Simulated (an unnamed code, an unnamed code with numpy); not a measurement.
# Th3N4: band edges against volume, part 4 of 4

How does the volume move the gap of Th3N4?

unnamed code; DFT PBEsol, scalar-relativistic, plane waves, PAW.

So far, gap (eV): step 3 (curvature at the band edges) 1.39; step 6 (V/V0 1.05) 1.54; step 9 (V/V0 1.025) 1.46; step 12 (V/V0 0.975) 1.32.

### Step 14. Band mesh and path, V/V0 0.95

Input file input.yaml:

```yaml
crystal:
  lattice:
    - [1.9200785645, 1.1085578761, 8.8316073]
    - [-1.9200785645, 1.1085578761, 8.8316073]
    - [0.0, -2.2171157522, 8.8316073]
  atoms:
    - { symbol: Th, position: [1.0, 0.0, 0.0] }
    - { symbol: Th, position: [0.2227987122, 0.2227987122, 0.2227987122] }
    - { symbol: Th, position: [0.7772012878, 0.7772012878, 0.7772012878] }
    - { symbol: "N", position: [0.3770742745, 0.3770742745, 0.3770742745] }
    - { symbol: "N", position: [0.6229257255, 0.6229257255, 0.6229257255] }
    - { symbol: "N", position: [0.1320609908, 0.1320609908, 0.1320609908] }
    - { symbol: "N", position: [0.8679390092, 0.8679390092, 0.8679390092] }
kpoints:
  mp_grid: { grid: [9, 9, 9] }
  band_path:
    path:
      - [[0.0, 0.0, 0.0], [0.5, 0.5, 0.5], [0.82282954, 0.17717046, 0.5]]
      - [[0.5, -0.17717046, 0.17717046], [0.5, 0.0, 0.0], [0.0, 0.0, 0.0], [0.33858523, -0.33858523, 0.0]]
      - [[0.66141477, 0.0, 0.33858523], [0.5, 0.0, 0.5], [0.0, 0.0, 0.0]]
    npoints: 8
hamiltonian:
  xc: pbesol
scf:
  occupations: { method: gaussian, width: 0.01 }
  n_extra_bands: 13
output:
  eigenvalues: true
  boltztrap: { nscf_kmesh: [12, 12, 12] }
checkpoint:
  read: start.run
  write: ck
  compress: false
  write_wavefunctions: false
  write_every: 100000
```

Run with:

```bash
$ dft run input.yaml --threads 4 --pin off --max-ram 9216MiB --backend cpu --events-out ev --progress --plain --runs-dir out
```

Numbers of over 12 decimals in the logs are rounded to 6 here.

The program printed:

```text
[...]
Crystal: 7 atoms, lattice volume = 112.789 Å³
Basis set: ecut = 420 eV, 2201 PW (Γ), FFT grids on a1−a3, a2−a3, a3
Bands: 41, of which v1, the nominal top of the filled ones, is band 28 counted from 1 (27 counted from 0)
Symmetry: 12 space group operations
[...]
k-points: 85 of 729
[...]
--- Band table (eV; the first three rows and the last of 85) ---
  k-point 0: bands = [... 24 lower, 12.0741, 13.3206, 13.3206, 13.8756, 16.3846, 16.6457, 16.7142, 16.7142, ... 9 higher]
  k-point 1: bands = [... 24 lower, 12.6914, 13.0387, 13.3479, 13.7650, 16.3376, 16.4811, 16.8739, 17.2083, ... 9 higher]
  k-point 2: bands = [... 24 lower, 12.9360, 13.1091, 13.4677, 13.6788, 16.0783, 16.6883, 17.2532, 17.4248, ... 9 higher]
  k-point 84: bands = [... 24 lower, 12.6191, 13.1538, 13.3881, 13.7592, 16.5528, 16.8625, 16.9665, 17.2579, ... 9 higher]
[key lines of the parts left out:]
SCF converged after 2 iterations
Free energy (F): -40694.036601 eV
Fermi energy:    15.246954 eV
```

Elapsed: 5.8 s, on 4 threads of AMD EPYC 9B45 (Zen 5), shared host; peak memory 0.72 GiB; 21 s of CPU time.

The electronic bands at the labelled points (eV, zero at the Fermi level of the run; v1 is the highest filled band, c1 the lowest empty one):

```
     point     v4     v3     v2     v1    c1    c2    c3    c4
         Γ  -3.17  -1.93  -1.93  -1.37  1.14  1.40  1.47  1.47
         T  -2.41  -1.93  -1.79  -1.79  1.35  1.65  1.65  1.98
        H2  -2.12  -1.87  -1.48  -0.65  1.15  1.58  1.98  2.00
jump to H0  -2.12  -1.87  -1.48  -0.65  1.15  1.58  1.98  2.00
         L  -1.99  -1.81  -1.40  -1.20  0.99  1.69  2.17  2.60
         Γ  -3.17  -1.93  -1.93  -1.37  1.14  1.40  1.47  1.47
        S0  -2.08  -1.84  -1.47  -0.64  1.15  1.64  1.85  2.06
jump to S2  -2.08  -1.84  -1.47  -0.64  1.15  1.64  1.85  2.06
         F  -1.75  -1.61  -1.43  -1.35  0.63  1.95  2.27  2.46
         Γ  -3.17  -1.93  -1.93  -1.37  1.14  1.40  1.47  1.47
```

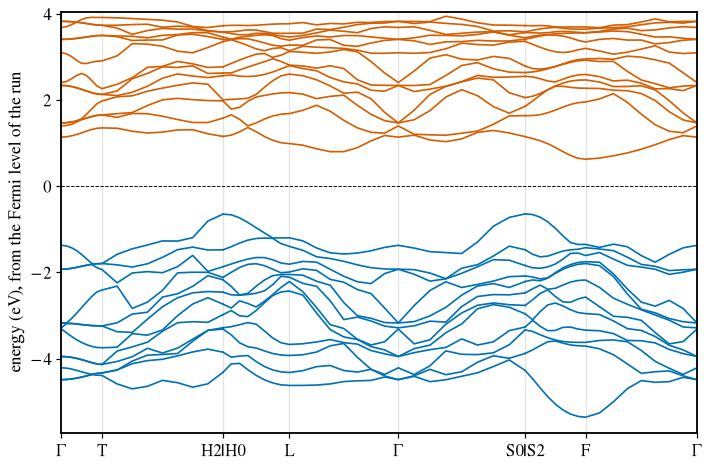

Electronic bands along the path; lines of filled and empty bands in two colours.

The path shows an indirect gap of 1.27 eV (valence top at S0, conduction bottom at F). The least direct gap is 1.76 eV.

### Step 15. Curvature at the band edges, V/V0 0.95

input.yaml, the sections that differ from step 14:

```yaml
kpoints:
  mp_grid: { grid: [9, 9, 9] }
output:
  eigenvalues: true
  eigenstates:
    kpoints:
      - [0.0, -0.5, -0.5]
      - [0.00244472, -0.50244472, -0.5]
      - [0.00141146, -0.49858854, -0.502822919]
      - [0.011244752, -0.488755248, -0.488755248]
      - [0.002726731, -0.500730625, -0.501996105]
      - [0.000730625, -0.502726731, -0.498003895]
      - [0.009679918, -0.493777438, -0.49204876]
      - [-0.006222562, -0.509679918, -0.50795124]
      [... 98 more points cut here ...]
# crystal, hamiltonian, scf, checkpoint: as in step 14
```

The program printed:

```text
[...]
Crystal: 7 atoms, lattice volume = 112.789 Å³
Basis set: ecut = 420 eV, 2201 PW (Γ), FFT grids on a1−a3, a2−a3, a3
Bands: 41, of which v1, the nominal top of the filled ones, is band 28 counted from 1 (27 counted from 0)
Symmetry: 12 space group operations
[...]
k-points: 85 of 729
[...]
--- Band table (eV; the first three rows and the last of 85) ---
  k-point 0: bands = [... 24 lower, 12.0741, 13.3206, 13.3206, 13.8756, 16.3846, 16.6457, 16.7142, 16.7142, ... 9 higher]
  k-point 1: bands = [... 24 lower, 12.6914, 13.0387, 13.3479, 13.7650, 16.3376, 16.4811, 16.8739, 17.2083, ... 9 higher]
  k-point 2: bands = [... 24 lower, 12.9360, 13.1091, 13.4677, 13.6788, 16.0783, 16.6883, 17.2532, 17.4248, ... 9 higher]
  k-point 84: bands = [... 24 lower, 12.6191, 13.1538, 13.3881, 13.7592, 16.5528, 16.8625, 16.9665, 17.2579, ... 9 higher]
[key lines of the parts left out:]
SCF converged after 2 iterations
Free energy (F): -40694.036601 eV
Fermi energy:    15.246954 eV
```

Run time: 4.1 s. Hardware: 4 threads; peak memory 0.66 GiB; 14 s of CPU time.

At V/V0 = 0.95 the gap is 1.27 eV, from k = (0, -0.66, -0.34) to F, against 1.32 eV (k = (0, -0.66, -0.34) to F) at 0.975.

### Step 16. The series

This step: DFT PBEsol, scalar-relativistic, plane waves, PAW (unnamed code with numpy post-processing).

Series, by row:

```
 V/V0  pressure (GPa)  gap (eV)         VBM  CBM  electron conductivity mass (m_e)  hole conductivity mass (m_e)
 1.05           -9.81     1.542         S_0    F                             0.883                          1.12
1.025           -7.06     1.459         S_0    F                             0.835                          1.09
    1              -4     1.388  Γ-S_2 1.00    F                             0.821                          1.07
0.975           -0.44     1.318  Γ-S_2 1.00    F                             0.798                          1.03
 0.95            3.47     1.268  Γ-S_2 1.00    F                             0.769                             1
```

Gap against pressure:

| pressure (GPa) | gap (eV) |
| --- | --- |
| -9.81 | 1.54 |
| -7.06 | 1.46 |
| -4.00 | 1.39 |
| -0.44 | 1.32 |
| 3.47 | 1.27 |

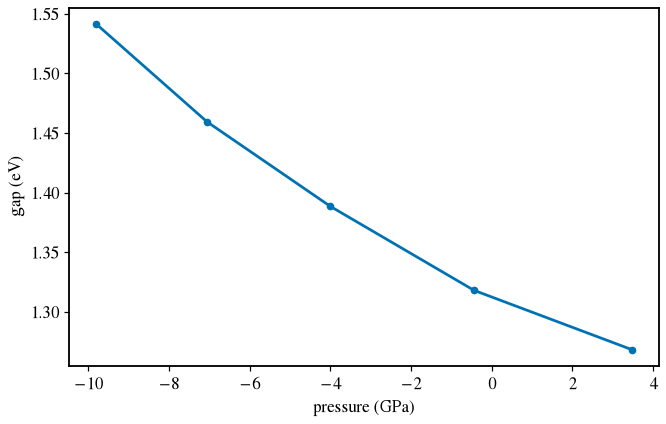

Gap, plotted against pressure.

### Step 17. Summary of results

```
V/V0, first and last                             : 1.05 and 0.95
pressure (GPa), first and last                   : -9.81 and 3.47
gap (eV), first and last                         : 1.542 and 1.268
VBM, first and last                              : S_0 and Γ-S_2 1.00
electron conductivity mass (m_e), first and last : 0.883 and 0.769
hole conductivity mass (m_e), first and last     : 1.12 and 1
```

**Reading.** A parabola through the 3 points from -4.0 to 3.5 GPa with the conduction minimum at F gives a gap of 1.31 eV and a slope of -16 meV/GPa at zero pressure. The gap narrows with pressure over the whole range. A real crystal may change phase within this range. Semilocal functionals usually give gaps that are too small, and light masses that are too light along with them. Spin–orbit coupling is left out, which can shift and split bands of the heavier elements. A valley off the symmetry points is so flat that its masses mean little at room temperature. Heavy hole masses rest on level differences of a few meV, which the changing plane-wave count disturbs at this cutoff; they can be off by a quarter.

[Launcher and loader lines and one remark on files are left out of these logs.]

[Logs are printed without paths, hosts, clocks, repeated set-up lines and the standing remarks that a program may print on its own settings, such as how far it seeks lower states.]

[Hosts, paths, dates, database ids (printed as entryN), source tags and the programs' standing remarks are cut or masked in the printed files.]
